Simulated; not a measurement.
## Molecular dynamics, with input and output: C2H7InZn (part 1 of 2)

- system: C2H7InZn
- method: RKS BLYP/def2-SVP

The geometry comes from this level: PBE0-D4/def2-TZVP. Figures and captions count atoms from 1; the log counts them from 0 in places.

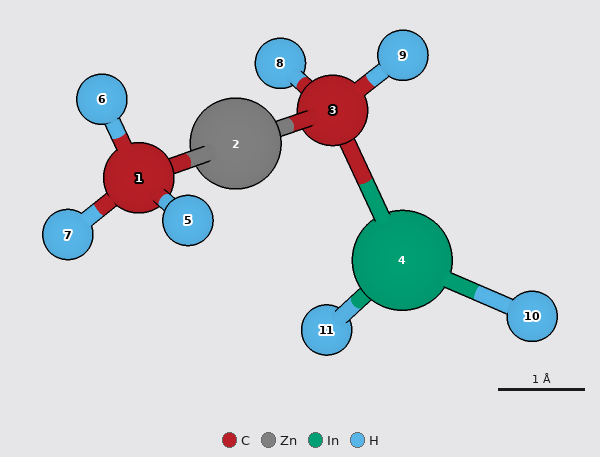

The structure as given in the input (ball-and-stick view, seen at a tilt; atoms are numbered from 1 in the order of the input). Sticks mark near contacts.

### Input file
```yaml
crystal:
  periodic: [false, false, false]
  atoms:
    - {symbol: C, position_ang: [-0.951029, 2.404602, -0.285289]}
    - {symbol: Zn, position_ang: [0.128591, 0.791935, -0.239344]}
    - {symbol: C, position_ang: [1.196623, -0.824516, -0.188874]}
    - {symbol: In, position_ang: [0.148722, -2.518394, 0.578006]}
    - {symbol: H, position_ang: [-1.260140, 2.697859, 0.721427]}
    - {symbol: H, position_ang: [-0.394543, 3.237949, -0.721515]}
    - {symbol: H, position_ang: [-1.854113, 2.254707, -0.882788]}
    - {symbol: H, position_ang: [1.526604, -1.036564, -1.210741]}
    - {symbol: H, position_ang: [2.070906, -0.625980, 0.439015]}
    - {symbol: H, position_ang: [0.151511, -2.847912, 2.277853]}
    - {symbol: H, position_ang: [-0.763143, -3.533676, -0.487751]}
basis:
  gaussian: {orbitals: def2-SVP}
hamiltonian: {xc: {name: BLYP}}
md: {timestep: 2 fs, n_steps: 30, ensemble: nve, temperature: 1500, initial_velocities: maxwell_boltzmann, seed: 55}
```

Hardware: 4 threads of Arm Neoverse V2, 23 GiB of memory available, shared host.

Launched with:
```bash
dft run in.yaml --threads 4 --pin off --events-out ev --progress --plain --max-ram 10444MiB
```

### The program's output
```
Functional definition: BLYP
  name "BLYP"
  cite "Becke, Phys. Rev. A 38, 3098 (1988) doi:10.1103/PhysRevA.38.3098"
  cite "Lee, Yang & Parr, Phys. Rev. B 37, 785 (1988) doi:10.1103/PhysRevB.37.785"
  parameter beta = 0.0042
  parameter a = 0.04918
  parameter b = 0.132
  parameter c = 0.2533
  parameter d = 0.349
  exchange = b88_x(beta = beta)
  correlation = lyp_c(a = a, b = b, c = c, d = d)
1396 factors; their error is unknown
mean field evaluation 1: about -55747.8679 eV, gradient 1.0e2 eV
mean field evaluation 2: about -55677.9788 eV, gradient 1.6e2 eV
mean field evaluation 4: about -55770.0722 eV, gradient 2.5e1 eV
mean field evaluation 8: about -55771.3305 eV, gradient 1.7e-1 eV
mean field evaluation 16: about -55771.2849 eV, gradient 2.6e-4 eV
mean field -55771.28489783 eV, -2049.5569168606 hartree, gradient 6.9e-5 eV, S^2 0.000000; 0 other end points of the search recorded, 0 dependent functions left out
the calculation of the forces begins
reference -55771.28531550 eV, -2049.5569322096 hartree; 35, 35 occupied and 85, 85 virtual orbitals, 1396 factors
md step     0: t =     0.00 fs  T =  1500.0 K  F+E_penalty+E_count = -55771.28489783 eV  E_kin = 1.745010 eV  conserved = -55769.53988784 eV  (28 SCF iters)
these checks for a lower state are left out or cut short: starts, cluster_reference, orbital_swaps, neighbouring_geometries, increment
1396 factors; their error is unknown
mean field -55770.85486589 eV, -2049.5411134784 hartree, gradient 1.9e-5 eV, S^2 0.000000; 0 other end points of the search recorded, 0 dependent functions left out
the calculation of the forces begins
reference -55770.85528329 eV, -2049.5411288176 hartree; 35, 35 occupied and 85, 85 virtual orbitals, 1396 factors
md step     1: t =     2.00 fs  T =  1221.3 K  F+E_penalty+E_count = -55770.85486589 eV  E_kin = 1.420755 eV  conserved = -55769.43411042 eV  (29 SCF iters)
[... from here on the SCF iterations and repeated set-up lines of each step are left out, up to the last step ...]
md step     2: t =     4.00 fs  T =   915.9 K  F+E_penalty+E_count = -55770.51708545 eV  E_kin = 1.065489 eV  conserved = -55769.45159620 eV  (29 SCF iters)
md step     3: t =     6.00 fs  T =   757.1 K  F+E_penalty+E_count = -55770.31755284 eV  E_kin = 0.880816 eV  conserved = -55769.43673727 eV  (30 SCF iters)
md step     4: t =     8.00 fs  T =   693.6 K  F+E_penalty+E_count = -55770.28766604 eV  E_kin = 0.806859 eV  conserved = -55769.48080714 eV  (29 SCF iters)
md step     5: t =    10.00 fs  T =   708.0 K  F+E_penalty+E_count = -55770.23566255 eV  E_kin = 0.823693 eV  conserved = -55769.41196975 eV  (31 SCF iters)
md step     6: t =    12.00 fs  T =   829.5 K  F+E_penalty+E_count = -55770.41791924 eV  E_kin = 0.964938 eV  conserved = -55769.45298104 eV  (30 SCF iters)
md step     7: t =    14.00 fs  T =   635.0 K  F+E_penalty+E_count = -55770.16846703 eV  E_kin = 0.738682 eV  conserved = -55769.42978496 eV  (30 SCF iters)
md step     8: t =    16.00 fs  T =   477.4 K  F+E_penalty+E_count = -55769.95916179 eV  E_kin = 0.555399 eV  conserved = -55769.40376310 eV  (31 SCF iters)
md step     9: t =    18.00 fs  T =   543.7 K  F+E_penalty+E_count = -55770.06732219 eV  E_kin = 0.632537 eV  conserved = -55769.43478506 eV  (30 SCF iters)
md step    10: t =    20.00 fs  T =   624.8 K  F+E_penalty+E_count = -55770.11167562 eV  E_kin = 0.726841 eV  conserved = -55769.38483495 eV  (31 SCF iters)
md step    11: t =    22.00 fs  T =   943.9 K  F+E_penalty+E_count = -55770.61388646 eV  E_kin = 1.098040 eV  conserved = -55769.51584670 eV  (30 SCF iters)
md step    12: t =    24.00 fs  T =  1052.3 K  F+E_penalty+E_count = -55770.68597638 eV  E_kin = 1.224125 eV  conserved = -55769.46185096 eV  (31 SCF iters)
md step    13: t =    26.00 fs  T =   979.0 K  F+E_penalty+E_count = -55770.60533072 eV  E_kin = 1.138918 eV  conserved = -55769.46641226 eV  (30 SCF iters)
md step    14: t =    28.00 fs  T =   857.2 K  F+E_penalty+E_count = -55770.44257354 eV  E_kin = 0.997207 eV  conserved = -55769.44536621 eV  (30 SCF iters)
md step    15: t =    30.00 fs  T =   791.6 K  F+E_penalty+E_count = -55770.39134955 eV  E_kin = 0.920893 eV  conserved = -55769.47045665 eV  (30 SCF iters)
md step    16: t =    32.00 fs  T =   845.8 K  F+E_penalty+E_count = -55770.45064596 eV  E_kin = 0.984000 eV  conserved = -55769.46664549 eV  (30 SCF iters)
md step    17: t =    34.00 fs  T =   929.7 K  F+E_penalty+E_count = -55770.51620786 eV  E_kin = 1.081614 eV  conserved = -55769.43459413 eV  (30 SCF iters)
md step    18: t =    36.00 fs  T =   889.2 K  F+E_penalty+E_count = -55770.50790648 eV  E_kin = 1.034415 eV  conserved = -55769.47349151 eV  (32 SCF iters)
md step    19: t =    38.00 fs  T =   728.6 K  F+E_penalty+E_count = -55770.27469352 eV  E_kin = 0.847625 eV  conserved = -55769.42706811 eV  (31 SCF iters)
md step    20: t =    40.00 fs  T =   687.6 K  F+E_penalty+E_count = -55770.25955950 eV  E_kin = 0.799957 eV  conserved = -55769.45960274 eV  (30 SCF iters)
md step    21: t =    42.00 fs  T =   625.0 K  F+E_penalty+E_count = -55770.14642277 eV  E_kin = 0.727084 eV  conserved = -55769.41933863 eV  (30 SCF iters)
md step    22: t =    44.00 fs  T =   591.6 K  F+E_penalty+E_count = -55770.14883588 eV  E_kin = 0.688196 eV  conserved = -55769.46064026 eV  (30 SCF iters)
md step    23: t =    46.00 fs  T =   655.9 K  F+E_penalty+E_count = -55770.24880786 eV  E_kin = 0.763051 eV  conserved = -55769.48575694 eV  (31 SCF iters)
md step    24: t =    48.00 fs  T =   648.9 K  F+E_penalty+E_count = -55770.21432243 eV  E_kin = 0.754874 eV  conserved = -55769.45944831 eV  (31 SCF iters)
md step    25: t =    50.00 fs  T =   628.3 K  F+E_penalty+E_count = -55770.17990587 eV  E_kin = 0.730964 eV  conserved = -55769.44894159 eV  (31 SCF iters)
md step    26: t =    52.00 fs  T =   750.4 K  F+E_penalty+E_count = -55770.33851922 eV  E_kin = 0.872935 eV  conserved = -55769.46558448 eV  (31 SCF iters)
md step    27: t =    54.00 fs  T =   787.2 K  F+E_penalty+E_count = -55770.41710717 eV  E_kin = 0.915741 eV  conserved = -55769.50136651 eV  (31 SCF iters)
md step    28: t =    56.00 fs  T =   789.8 K  F+E_penalty+E_count = -55770.36380435 eV  E_kin = 0.918849 eV  conserved = -55769.44495554 eV  (30 SCF iters)
md step    29: t =    58.00 fs  T =   875.0 K  F+E_penalty+E_count = -55770.50435651 eV  E_kin = 1.017899 eV  conserved = -55769.48645793 eV  (29 SCF iters)
these checks for a lower state are left out or cut short: starts, cluster_reference, orbital_swaps, neighbouring_geometries, increment
1396 factors; their error is unknown
mean field -55770.34619146 eV, -2049.5224200379 hartree, gradient 1.6e-5 eV, S^2 0.000000; 0 other end points of the search recorded, 0 dependent functions left out
the calculation of the forces begins
reference -55770.34661936 eV, -2049.5224357627 hartree; 35, 35 occupied and 85, 85 virtual orbitals, 1396 factors
1396 factors; their error is unknown
mean field evaluation 256: about -55769.5575 eV, gradient 2.2e1 eV
mean field -55770.34619146 eV, -2049.5224200379 hartree, gradient 1.6e-5 eV, S^2 0.000000; 1 other end points of the search recorded, 0 dependent functions left out
the calculation of the forces begins
reference -55770.34661936 eV, -2049.5224357627 hartree; 35, 35 occupied and 85, 85 virtual orbitals, 1396 factors
md step    30: t =    60.00 fs  T =   783.4 K  F+E_penalty+E_count = -55770.34619146 eV  E_kin = 0.911365 eV  conserved = -55769.43482676 eV  (30 SCF iters)
```

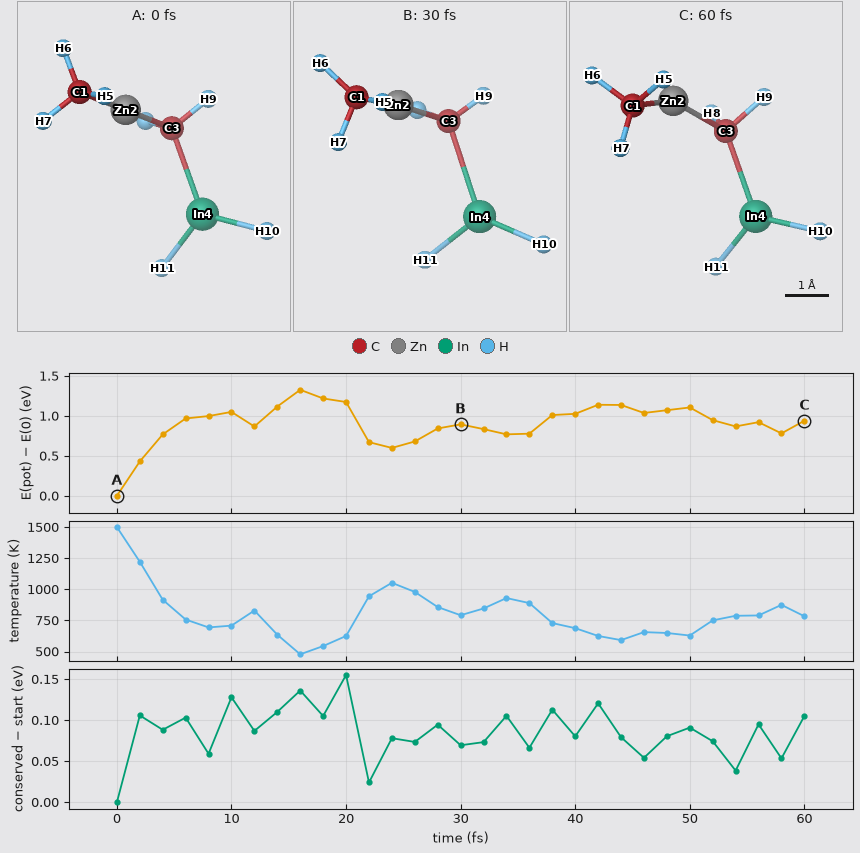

Frames of the molecular dynamics (ball-and-stick, seen at a tilt) above the curves, on which the letters mark them. The trajectory kept here has 31 frames over 60 fs. The temperature starts at 1500 K, ranges from 477 to 1500 K and averages 751 K over the second half. The potential energy ends 0.939 eV above its first value. The conserved quantity stays within 0.16 eV. After an unweighted best fit of the last frame on the first, the root-mean-square displacement is 0.43 Å, and H7 has moved furthest (0.76 Å).

```
Total energy: -55770.34661936 eV, -2049.5224357627 hartree
Atom 0 at    -1.259728     2.285557    -0.140486 Å, force    -0.031929     2.139620    -0.435958 eV/Å
Atom 1 at     0.237415     0.968393    -0.331905 Å, force    -0.648456    -1.552709     0.139083 eV/Å
Atom 2 at     1.165084    -0.891469    -0.102869 Å, force     4.145929     1.885993    -1.111863 eV/Å
Atom 3 at     0.126450    -2.596002     0.597738 Å, force    -0.083195    -0.227556     0.439300 eV/Å
Atom 4 at    -0.892611     2.880383     0.770897 Å, force    -0.683213    -0.496485    -0.531445 eV/Å
Atom 5 at    -1.196313     3.115874    -0.985495 Å, force    -0.272812    -1.408367     1.144889 eV/Å
Atom 6 at    -2.385535     2.003537     0.003237 Å, force     1.761169     0.072535    -0.199736 eV/Å
Atom 7 at     1.926106    -1.148736    -1.019144 Å, force    -2.061387     0.347698     1.059283 eV/Å
Atom 8 at     2.103161    -0.613280     0.588206 Å, force    -1.818715    -0.402661    -0.311273 eV/Å
Atom 9 at     0.081256    -2.850988     2.332718 Å, force    -0.079254    -0.056114     0.046937 eV/Å
Atom 10 at    -0.626330    -3.629309    -0.549081 Å, force    -0.228137    -0.301954    -0.239217 eV/Å
Dipole moment:     0.204739     0.292756    -0.105973 e Å
```

### Trajectory as extended XYZ (Å, eV, eV/Å), 19 of the 31 frames kept, from step=0 to step=30
```
11
Properties=species:S:1:pos:R:3:forces:R:3 step=0 time_fs=0.0 energy=-55771.28490 temperature=1500.0
C    -0.9510    2.4046   -0.2853    0.1707  -0.2249  -0.0002
Zn    0.1286    0.7919   -0.2393   -0.0190   0.0257  -0.0001
C     1.1966   -0.8245   -0.1889   -0.0994   0.2220  -0.0226
In    0.1487   -2.5184    0.5780   -0.0949  -0.2548   0.0948
H    -1.2601    2.6979    0.7214   -0.1558   0.1485   0.5108
H    -0.3945    3.2379   -0.7215    0.2764   0.4281  -0.2205
H    -1.8541    2.2547   -0.8828   -0.4573  -0.0770  -0.3038
H     1.5266   -1.0366   -1.2107    0.1519  -0.1045  -0.5001
H     2.0709   -0.6260    0.4390    0.4200   0.0978   0.3132
H     0.1515   -2.8479    2.2779   -0.0085  -0.0646   0.3302
H    -0.7631   -3.5337   -0.4878   -0.1842  -0.1966  -0.2016
11
Properties=species:S:1:pos:R:3:forces:R:3 step=2 time_fs=4.0 energy=-55770.51708 temperature=915.9
C    -0.9730    2.3901   -0.2849   -1.2413  -0.5951   0.5943
Zn    0.1441    0.8026   -0.2462   -0.8107   0.2788  -0.2412
C     1.1731   -0.7747   -0.1844    3.7834   0.3858   0.8154
In    0.1425   -2.5315    0.5824    0.2671   0.2049   0.0965
H    -1.3433    2.5773    0.7590    1.1312   0.6804   0.0095
H    -0.3285    3.1161   -0.8045   -0.3395   0.7786   0.3876
H    -2.0138    2.3513   -0.6982    0.5895  -0.3103  -0.8953
H     1.5878   -1.0434   -1.1760   -0.4239  -0.0224  -0.4575
H     2.2852   -0.3966    0.3183   -2.7529  -1.0588  -0.5164
H     0.2296   -2.6806    2.3270   -0.1781  -0.2432  -0.0132
H    -0.7013   -3.3966   -0.6957   -0.0248  -0.0987   0.2202
11
Properties=species:S:1:pos:R:3:forces:R:3 step=3 time_fs=6.0 energy=-55770.31755 temperature=757.1
C    -0.9890    2.3783   -0.2807   -1.2242   0.4450  -0.1610
Zn    0.1513    0.8081   -0.2499   -1.1720   0.4157  -0.3794
C     1.1775   -0.7471   -0.1758    3.7630  -0.4963  -0.9202
In    0.1396   -2.5380    0.5846    0.3715   0.4525   0.0027
H    -1.3310    2.5526    0.7869    1.2549   0.7304  -0.2836
H    -0.2908    3.1210   -0.8431   -1.4072  -0.2135   1.2152
H    -2.0867    2.3811   -0.6618    1.5926  -0.3258  -0.6252
H     1.6078   -1.0547   -1.2098   -1.0528   0.3330   0.6843
H     2.2438   -0.3363    0.2233   -1.9544  -0.9784   0.2031
H     0.2601   -2.6093    2.3553   -0.2531  -0.3315  -0.2540
H    -0.6741   -3.3355   -0.7924    0.0817  -0.0310   0.5181
11
Properties=species:S:1:pos:R:3:forces:R:3 step=5 time_fs=10.0 energy=-55770.23566 temperature=708.0
C    -1.0310    2.3599   -0.2739    0.4712   0.1199   0.6822
Zn    0.1633    0.8200   -0.2578   -1.6761   0.5703  -0.4832
C     1.2117   -0.7022   -0.1720   -2.8119  -3.3971  -2.2722
In    0.1341   -2.5504    0.5890    0.6734   1.1428  -0.1792
H    -1.1739    2.5846    0.8109    0.3571   0.4471  -0.1203
H    -0.3776    3.1021   -0.7824   -0.4068   0.4678   0.2687
H    -2.0577    2.4019   -0.6567   -0.1481  -0.3681  -0.6265
H     1.5254   -1.0379   -1.1971   -0.5832   0.1084  -0.1169
H     2.0711   -0.2810    0.1123    4.3735   1.4917   2.4996
H     0.2895   -2.5081    2.3771   -0.3464  -0.4895  -0.4358
H    -0.6086   -3.2167   -0.9182    0.0974  -0.0934   0.7836
```

Cost: the run behind this (11 atoms in its input) took 43 s (wall time) on 4 threads of Arm Neoverse V2. The machine was shared with other jobs. The program was a development build.
